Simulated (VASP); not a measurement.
# Run report: Cu, ELF calculation

The run: ELF calculation of Cu (1 atom in the cell). Method and program: Kohn-Sham DFT of a periodic cell, r2SCAN, DFT+U, VASP PAW PBE potentials, recommended, no spin polarisation (VASP 6.6.1).

The structure derives from a Materials Project entry.

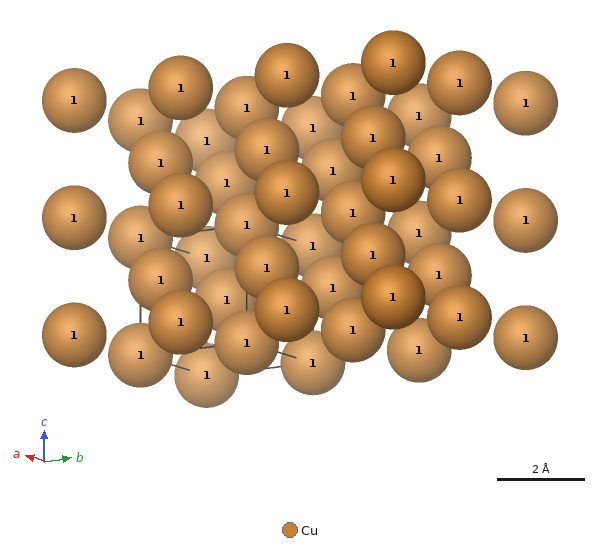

Figure 1. The input geometry (spheres-only view of the cell 2 times as large as that of the calculation, set on its symmetry axes, repeated 2 × 3 × 2, seen at an oblique angle; atoms are numbered from 1 in the order of the input).

INCAR:
```
ALGO     = Normal         # electronic algorithm
EDIFF    = 1E-6           # SCF threshold, eV
ENCUT    = 700            # plane-wave cutoff, eV
ISIF     = 2              # what is computed and relaxed
ISMEAR   = -1             # smearing method
ISYM     = 1            
LASPH    = T              # aspherical terms in the spheres
LCHARG   = T              # write CHGCAR
LDAU     = T              # DFT+U
LDAUJ    = 0            
LDAUL    = 2              # shell
LDAUPRINT= 1            
LDAUTYPE = 2            
LDAUU    = 6              # U, eV
LELF     = T              # ELF
LMAXMIX  = 4              # l up to which the mixer works
LMIXTAU  = T            
LREAL    = F              # projectors in reciprocal space
LWAVE    = F              # write WAVECAR
METAGGA  = R2SCAN         # meta-GGA
NELM     = 100            # most SCF steps
PREC     = Accurate       # precision mode
SIGMA    = 0.1            # smearing width, eV
```

KPOINTS:
```
k-points
0
Gamma
  13 13 13
```

POSCAR:
```
Cu
1.0
   -1.4427933200      1.4427933200      1.3760814500
    1.4427933200     -1.4427933200      1.3760814500
    1.4427933200      1.4427933200     -1.3760814500
Cu
1
Cartesian
    0.0000000000      0.0000000000      0.0000000000
```

Launch command:
```bash
cat potpaw_PBE.64/Cu/POTCAR > POTCAR
mpirun -np 1 vasp_std > vasp.out
```

OSZICAR:
```
N       E                     dE             d eps       ncg     rms          rms(c)
DAV:   1     0.392264636441E+02    0.39226E+02   -0.70869E+03  3584   0.269E+03
DAV:   2    -0.101062581951E+02   -0.49333E+02   -0.47089E+02  3552   0.229E+02
DAV:   3    -0.108390416288E+02   -0.73278E+00   -0.73179E+00  4050   0.410E+01
DAV:   4    -0.108455084258E+02   -0.64668E-02   -0.64656E-02  4052   0.354E+00
DAV:   5    -0.108456069816E+02   -0.98556E-04   -0.98554E-04  4027   0.372E-01    0.459E+00
DAV:   6    -0.910129732143E+01    0.17443E+01   -0.11547E+01  3793   0.910E+01    0.355E+00
DAV:   7    -0.892255636032E+01    0.17874E+00   -0.22814E+00  3793   0.390E+01    0.256E-01
DAV:   8    -0.892015249332E+01    0.24039E-02   -0.17218E-01  3961   0.105E+01    0.828E-01
DAV:   9    -0.891615527279E+01    0.39972E-02   -0.99416E-02  4410   0.794E+00    0.240E-02
DAV:  10    -0.891866645388E+01   -0.25112E-02   -0.31615E-03  3693   0.913E-01    0.998E-02
DAV:  11    -0.891861468029E+01    0.51774E-04   -0.69261E-04  4749   0.637E-01    0.180E-02
DAV:  12    -0.891860449339E+01    0.10187E-04   -0.10815E-04  3810   0.223E-01    0.437E-03
DAV:  13    -0.891862216108E+01   -0.17668E-04   -0.15457E-05  3782   0.569E-02    0.137E-03
DAV:  14    -0.891862806741E+01   -0.59063E-05   -0.35491E-06  3603   0.362E-02    0.157E-03
DAV:  15    -0.891862785540E+01    0.21201E-06   -0.33605E-07  1823   0.148E-02
   1 F= -.89186279E+01 E0= -.89155081E+01  d E =-.623954E-02
```

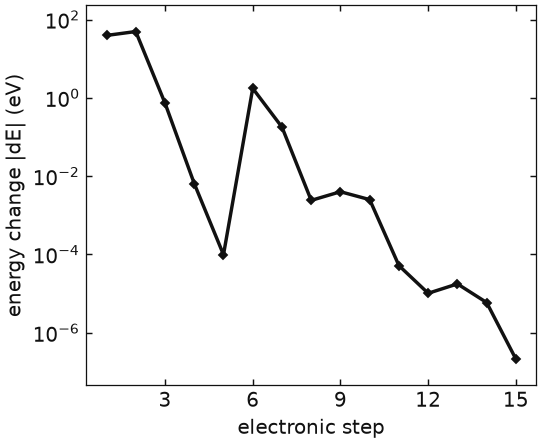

Figure 2. Convergence of the self-consistent field: energy change |dE| against the electronic step. It takes 15 electronic steps. The density is held fixed in the first few steps, and dE rises again when its update begins.

Parts of OUTCAR:
```
EDIFF = 1E-6
   ENCUT = 700
   ISIF = 2
   ISMEAR = -1
   ISYM = 1
   LASPH = T
   LREAL = F
   METAGGA = R2SCAN
   NELM = 100
   PREC = Accurate

 ion  position               nearest neighbor table
   1  0.000  0.000  0.000-

  LATTYP: Found a body centered tetragonal cell.
 ALAT       =     2.8855866400
 C/A-ratio  =     0.9537620052

  Lattice vectors:

 A1 = (  -1.4427933200,   1.4427933200,   1.3760814500)
 A2 = (   1.4427933200,  -1.4427933200,   1.3760814500)
 A3 = (   1.4427933200,   1.4427933200,  -1.3760814500)

Analysis of symmetry for initial positions (statically):
=====================================================================
 Subroutine PRICEL returns:
 Original cell was already a primitive cell.

 Routine SETGRP: Setting up the symmetry group for a
 body centered tetragonal supercell.

 Subroutine GETGRP returns: Found 16 space group operations
 (whereof 16 operations were pure point group operations)
 out of a pool of 16 trial point group operations.

The static configuration has the point symmetry D_4h.

Analysis of symmetry for dynamics (positions and initial velocities):
=====================================================================
 Subroutine PRICEL returns:
 Original cell was already a primitive cell.

 Routine SETGRP: Setting up the symmetry group for a
 body centered tetragonal supercell.

 Subroutine GETGRP returns: Found 16 space group operations
 (whereof 16 operations were pure point group operations)
 out of a pool of 16 trial point group operations.

The dynamic configuration has the point symmetry D_4h.

 Subroutine INISYM returns: Found 16 space group operations
 (whereof 16 operations are pure point group operations),
 and found     1 'primitive' translations

----------------------------------------------------------------------------------------

                                     Primitive cell

  volume of cell :      11.4581

  direct lattice vectors                    reciprocal lattice vectors
    -1.442793320  1.442793320  1.376081450     0.000000000  0.346549983  0.363350585
     1.442793320 -1.442793320  1.376081450     0.346549983  0.000000000  0.363350585
     1.442793320  1.442793320 -1.376081450     0.346549983  0.346549983  0.000000000

  length of vectors
     2.461078074  2.461078074  2.461078074     0.502116060  0.502116060  0.490095685

  position of ions in fractional coordinates (direct lattice)
     0.000000000  0.000000000  0.000000000

  ion indices of the primitive-cell ions
   primitive index   ion index
                 1           1

----------------------------------------------------------------------------------------

 KPOINTS: k-points

Automatic generation of k-mesh.
 Grid dimensions read from file:
 generate k-points for:   13   13   13

 Generating k-lattice:

  Cartesian coordinates                     Fractional coordinates (reciprocal lattice)
     0.000000000  0.026657691  0.027950045     0.076923077 -0.000000000  0.000000000
     0.026657691  0.000000000  0.027950045    -0.000000000  0.076923077  0.000000000
     0.026657691  0.026657691  0.000000000     0.000000000  0.000000000  0.076923077

  Length of vectors
     0.038624312  0.038624312  0.037699668

  Shift w.r.t. Gamma in fractional coordinates (k-lattice)
     0.000000000  0.000000000  0.000000000

 Subroutine IBZKPT returns following result:
 ===========================================

 Found    196 irreducible k-points:

 Following reciprocal coordinates:
            Coordinates               Weight
  0.000000  0.000000  0.000000      1.000000
  0.076923  0.000000  0.000000      8.000000
  0.153846  0.000000  0.000000      8.000000
  0.230769 -0.000000  0.000000      8.000000
  0.307692  0.000000  0.000000      8.000000
  0.384615 -0.000000  0.000000      8.000000
  0.461538  0.000000  0.000000      8.000000
  0.076923  0.076923  0.000000      8.000000
  0.153846  0.076923  0.000000     16.000000
  0.230769  0.076923  0.000000     16.000000
  0.307692  0.076923  0.000000     16.000000
  0.384615  0.076923  0.000000     16.000000
  0.461538  0.076923  0.000000     16.000000
 -0.461538  0.076923 -0.000000     16.000000
 -0.384615  0.076923 -0.000000     16.000000
 -0.307692  0.076923  0.000000     16.000000
 -0.230769  0.076923  0.000000     16.000000
 -0.153846  0.076923  0.000000     16.000000
 -0.076923  0.076923  0.000000      4.000000
  0.153846  0.153846  0.000000      8.000000
  0.230769  0.153846  0.000000     16.000000
  0.307692  0.153846 -0.000000     16.000000
  0.384615  0.153846  0.000000     16.000000
  0.461538  0.153846  0.000000     16.000000
 -0.461538  0.153846  0.000000     16.000000
 -0.384615  0.153846 -0.000000     16.000000
 -0.307692  0.153846  0.000000     16.000000
 -0.230769  0.153846  0.000000     16.000000
 -0.153846  0.153846  0.000000      4.000000
  0.230769  0.230769 -0.000000      8.000000
  0.307692  0.230769  0.000000     16.000000
  0.384615  0.230769 -0.000000     16.000000
  0.461538  0.230769 -0.000000     16.000000
 -0.461538  0.230769  0.000000     16.000000
 -0.384615  0.230769  0.000000     16.000000
 -0.307692  0.230769  0.000000     16.000000
 -0.230769  0.230769  0.000000      4.000000
  0.307692  0.307692  0.000000      8.000000
  0.384615  0.307692 -0.000000     16.000000
  0.461538  0.307692 -0.000000     16.000000
 -0.461538  0.307692  0.000000     16.000000
 -0.384615  0.307692 -0.000000     16.000000
 -0.307692  0.307692  0.000000      4.000000
  0.384615  0.384615  0.000000      8.000000
  0.461538  0.384615  0.000000     16.000000
 -0.461538  0.384615  0.000000     16.000000
 -0.384615  0.384615  0.000000      4.000000
  0.461538  0.461538  0.000000      8.000000
 -0.461538  0.461538  0.000000      4.000000
  0.076923  0.076923  0.076923      8.000000
 [... further k-points ...]
   k-points           NKPTS =    196   k-points in BZ     NKDIM =    196   number of bands    NBANDS=      9
   number of dos      NEDOS =    301   number of ions     NIONS =      1
   total plane-waves  NPLWV =  13824
   dimension x,y,z NGX =    24 NGY =   24 NGZ =   24
   dimension x,y,z NGXF=    48 NGYF=   48 NGZF=   48
   ions per type =               1
   NGX,Y,Z   is equivalent  to a cutoff of  16.21, 16.21, 16.21 a.u.
   NGXF,Y,Z  is equivalent  to a cutoff of  32.42, 32.42, 32.42 a.u.
 SYSTEM =  unknown system
   PREC   = accura    normal or accurate (medium, high low for compatibility)
   ISTART =      0    job   : 0-new  1-cont  2-samecut
   ICHARG =      2    charge: 1-file 2-atom 10-const
   ISPIN  =      1    spin polarized calculation?
   LNONCOLLINEAR =      F non collinear calculations
   LSORBIT =      F    spin-orbit coupling
   LASPH  =      T    aspherical Exc in radial PAW
   ENCUT  =  700.0 eV  51.45 Ry    7.17 a.u.   5.31  5.31  5.31*2*pi/ulx,y,z
   NELM   =    100;   NELMIN=  2; NELMDL= -5     # of ELM steps
   EDIFF  = 0.1E-05   stopping-criterion for ELM
   LREAL  =      F    real-space projection
   EDIFFG = 0.1E-04   stopping-criterion for IOM
   NSW    =      0    number of steps for IOM
   IBRION =     -1    ionic relax: 0-MD 1-quasi-New 2-CG
   NFREE  =      0    steps in history (QN), initial steepest desc. (CG)
   ISIF   =      2    stress and relaxation
   ISYM   =      1    0-nonsym 1-usesym 2-fastsym
   POTIM  = 0.5000    time-step for ionic-motion
   TEBEG  =    0.0;   TEEND  =   0.0 temperature during run
   PSTRESS=    0.0 pullay stress
   NELECT =      11.0000    total number of electrons
   NUPDOWN=      -1.0000    fix difference up-down
   EMIN   =  10.00;   EMAX   =-10.00  energy-range for DOS
   EFERMI =   0.00;   METHOD = LEGACY
   ISMEAR =    -1;   SIGMA  =   0.10  broadening in eV -4-tet -1-fermi 0-gaus
   EFERMI_NEDOS =   21; number of points for ismear=-14 and -15
   IALGO  =     38    algorithm
   IMIX   =      4    mixing-type and parameters
     AMIX     =   0.40;   BMIX     =  1.00
     AMIX_MAG =   1.60;   BMIX_MAG =  1.00
  volume/ion in A,a.u.               =      11.46        77.32
  Fermi-wavevector in a.u.,A,eV,Ry     =   1.614984  3.051878 35.486359  2.608174
  Thomas-Fermi vector in A             =   2.709805
   LORBIT       =      0    0 simple, 1 ext, 2 COOP (PROOUT), +10 PAW based schemes
 LDA+U is selected, type is set to LDAUTYPE =  2
   angular momentum for each species LDAUL =     2
   U (eV)           for each species LDAUU =   6.0
   J (eV)           for each species LDAUJ =   0.0
   METAGGA = R2SCAN    functional components
   LHFCALC =     F    Hartree Fock is set to
   AEXX    =    0.0000 exact exchange contribution
   IVDW    =     0    specifies the selected vdW correction
   LEPSILON=     F    determine dielectric tensor
   LRPA    =     F    only Hartree local field effects (RPA)
 non-spin polarized calculation
  energy-cutoff  :      700.00
  volume of cell :       11.46
 maximum number of plane-waves:       490
 NGX is ok and might be reduce to    24
   NGX = 11   NGY = 11   NGZ = 11

 number of electron      10.9999998 magnetization

 Free energy of the ion-electron system (eV)
  ---------------------------------------------------
  ext. energy  EPLUGINS =         0.00000000
  ---------------------------------------------------
  free energy    TOTEN  =       -10.84560698 eV

  energy without entropy =      -10.83741869  energy(sigma->0) =      -10.84151283

atom =   1  type =  1  l = 2

 onsite density matrix

spin component  1

  0.9390  0.0000  0.0000  0.0000  0.0000
  0.0000  0.9408 -0.0000  0.0000 -0.0000
  0.0000 -0.0000  0.9463 -0.0000 -0.0000
  0.0000  0.0000 -0.0000  0.9408  0.0000
  0.0000 -0.0000 -0.0000  0.0000  0.9491

spin component  2

  0.9390  0.0000  0.0000  0.0000  0.0000
  0.0000  0.9408 -0.0000  0.0000 -0.0000
  0.0000 -0.0000  0.9463 -0.0000 -0.0000
  0.0000  0.0000 -0.0000  0.9408  0.0000
  0.0000 -0.0000 -0.0000  0.0000  0.9491

 occupancies and eigenvectors

  o =  0.9390  v =  1.0000  0.0000  0.0000  0.0000  0.0000  0.0000  0.0000  0.0000  0.0000  0.0000      0.0000  0.0000  0.0000  0.0000  0.0000  0.0000  0.0000  0.0000  0.0000  0.0000
  o =  0.9390  v =  0.0000  0.0000  0.0000  0.0000  0.0000  1.0000  0.0000  0.0000  0.0000  0.0000      0.0000  0.0000  0.0000  0.0000  0.0000  0.0000  0.0000  0.0000  0.0000  0.0000
  o =  0.9408  v =  0.0000  0.4580 -0.0000 -0.8889  0.0000  0.0000  0.0000  0.0000  0.0000  0.0000      0.0000  0.0000  0.0000  0.0000  0.0000  0.0000  0.0000  0.0000  0.0000  0.0000
  o =  0.9408  v =  0.0000  0.0000  0.0000  0.0000  0.0000  0.0000  0.4580 -0.0000 -0.8889  0.0000      0.0000  0.0000  0.0000  0.0000  0.0000  0.0000  0.0000  0.0000  0.0000  0.0000
  o =  0.9408  v =  0.0000 -0.8889  0.0000 -0.4580 -0.0000  0.0000  0.0000  0.0000  0.0000  0.0000      0.0000  0.0000  0.0000  0.0000  0.0000  0.0000  0.0000  0.0000  0.0000  0.0000
  o =  0.9408  v =  0.0000  0.0000  0.0000  0.0000  0.0000  0.0000 -0.8889  0.0000 -0.4580 -0.0000      0.0000  0.0000  0.0000  0.0000  0.0000  0.0000  0.0000  0.0000  0.0000  0.0000
  o =  0.9463  v =  0.0000 -0.0000 -1.0000 -0.0000 -0.0000  0.0000  0.0000  0.0000  0.0000  0.0000      0.0000  0.0000  0.0000  0.0000  0.0000  0.0000  0.0000  0.0000  0.0000  0.0000
  o =  0.9463  v =  0.0000  0.0000  0.0000  0.0000  0.0000  0.0000 -0.0000 -1.0000 -0.0000 -0.0000      0.0000  0.0000  0.0000  0.0000  0.0000  0.0000  0.0000  0.0000  0.0000  0.0000
  o =  0.9491  v =  0.0000  0.0000  0.0000  0.0000  0.0000  0.0000 -0.0000 -0.0000 -0.0000  1.0000      0.0000  0.0000  0.0000  0.0000  0.0000  0.0000  0.0000  0.0000  0.0000  0.0000
  o =  0.9491  v =  0.0000 -0.0000 -0.0000 -0.0000  1.0000  0.0000  0.0000  0.0000  0.0000  0.0000      0.0000  0.0000  0.0000  0.0000  0.0000  0.0000  0.0000  0.0000  0.0000  0.0000

 eigenvalue-minimisations  :  1823
 total energy-change (2. order) : 0.2120116E-06  (-0.3360505E-07)
 number of electron      10.9999998 magnetization

 Free energy of the ion-electron system (eV)
  ---------------------------------------------------
  ext. energy  EPLUGINS =         0.00000000
  ---------------------------------------------------
  free energy    TOTEN  =        -8.91862786 eV

  energy without entropy =       -8.91238831  energy(sigma->0) =       -8.91550808

 E-fermi :   7.2928     XC(G=0): -13.6827     alpha+bet :-13.8368

 val. band max:        7.1937263619   @ k =  -0.1538   0.4615   0.0769
 cond. band min:       7.3524731602   @ k =  -0.3077   0.3846   0.2308
 fundamental gap:      0.1587467983
 Fermi energy:         7.2928020784

 k-point     1 :       0.0000    0.0000    0.0000
  band No.  band energies     occupation
      1      -1.9176      2.00000
      2       2.6013      2.00000
      3       2.7879      2.00000
      4       2.7879      2.00000
      5       3.6565      2.00000
      6       3.8457      2.00000
      7      33.5844      0.00000
      8      33.5844      0.00000
      9      34.8759      0.00000

 k-point     2 :       0.0769    0.0000    0.0000
  band No.  band energies     occupation
      1      -1.6733      2.00000
      2       2.6069      2.00000
      3       2.7856      2.00000
      4       2.8332      2.00000
      5       3.6570      2.00000
      6       3.8133      2.00000
      7      31.3845      0.00000
      8      32.4410      0.00000
      9      33.0440      0.00000

 k-point     3 :       0.1538    0.0000    0.0000
  band No.  band energies     occupation
      1      -0.9707      2.00000
      2       2.5084      2.00000
      3       2.7732      2.00000
      4       3.0800      2.00000
      5       3.6527      2.00000
      6       3.7680      2.00000
      7      27.2310      0.00000
      8      30.9075      0.00000
      9      30.9431      0.00000

 k-point     4 :       0.2308   -0.0000    0.0000
  band No.  band energies     occupation
      1       0.0411      2.00000
      2       2.3334      2.00000
      3       2.8369      2.00000
      4       3.4833      2.00000
      5       3.6556      2.00000
      6       3.7815      2.00000
      7      23.0375      0.00000
      8      29.0780      0.00000
      9      29.5466      0.00000

 k-point     5 :       0.3077    0.0000    0.0000
  band No.  band energies     occupation
      1       0.8524      2.00000
      2       2.1451      2.00000
      3       3.4695      2.00000
      4       3.6993      2.00000
      5       3.8425      2.00000
      6       3.9413      2.00000
      7      19.0735      0.00000
      8      27.5768      0.00000
      9      28.1740      0.00000

 [... the levels of 34 k-points are left out ...]

 k-point    40 :       0.4615    0.3077   -0.0000
  band No.  band energies     occupation
      1       1.7199      2.00000
      2       2.2012      2.00000
      3       2.8020      2.00000
      4       3.7015      2.00000
      5       3.9591      2.00000
      6       8.4014      0.00003
      7      14.4513      0.00000
      8      18.1895      0.00000
      9      26.0684      0.00000

 [... further k-points ...]

------------------------ aborting loop because EDIFF is reached ----------------------------------------

  FORCE on cell =-STRESS in cart. coord.  units (eV):
  Direction    XX          YY          ZZ          XY          YZ          ZX
  --------------------------------------------------------------------------------------
  -------------------------------------------------------------------------------------
  Total       -0.1215585     -0.1215585     -0.1563887     -0.0000000     -0.0000000      0.0000000
  in kB      -16.9974434    -16.9974434    -21.8677220     -0.0000000     -0.0000000      0.0000000
  external PRESSURE =     -18.6208696 kB  Pullay stress =       0.0000000 kB

 VOLUME and BASIS-vectors are now :
 -----------------------------------------------------------------------------
  energy-cutoff  :      700.00
  volume of cell :       11.46
      direct lattice vectors                 reciprocal lattice vectors
    -1.442793320  1.442793320  1.376081450     0.000000000  0.346549983  0.363350585
     1.442793320 -1.442793320  1.376081450     0.346549983  0.000000000  0.363350585
     1.442793320  1.442793320 -1.376081450     0.346549983  0.346549983  0.000000000

 POSITION                                       TOTAL-FORCE (eV/Angst)
 -----------------------------------------------------------------------------------
      0.00000      0.00000      0.00000         0.000000      0.000000      0.000000
 -----------------------------------------------------------------------------------
    total drift:                                0.000000      0.000000      0.000000

  FREE ENERGIE OF THE ION-ELECTRON SYSTEM (eV)
  ---------------------------------------------------
  free  energy   TOTEN  =        -8.9186278554 eV

  energy  without entropy=       -8.9123883127  energy(sigma->0) =       -8.91550808
```

CONTCAR:
```
Cu
   1.00000000000000
    -1.4427933200000000    1.4427933200000000    1.3760814500000000
     1.4427933200000000   -1.4427933200000000    1.3760814500000000
     1.4427933200000000    1.4427933200000000   -1.3760814500000000
  Cu
     1
Direct
     0.0000000000000000    0.0000000000000000    0.0000000000000000

  0.00000000E+00  0.00000000E+00  0.00000000E+00
```

Results in brief:

```csv
quantity,value
outcome,converged
space group (tolerance 0.01 Å),I4/mmm (139)
electrons treated,11
free energy,−8.9186 eV
Fermi energy of the self-consistent step,7.293 eV
gap on the k-point mesh,none (metallic)
pressure,−1.86 GPa
largest force (length of the vector),under 0.001 eV/Å
hardware,"1 thread of AMD EPYC (Zen 3), 360 GiB of memory available, shared host"
wall time,4.5 min
peak memory,0.13 GiB
```

Remarks:

Settings chosen away from the usual ones: ISYM set to 1; ENCUT set to 700.
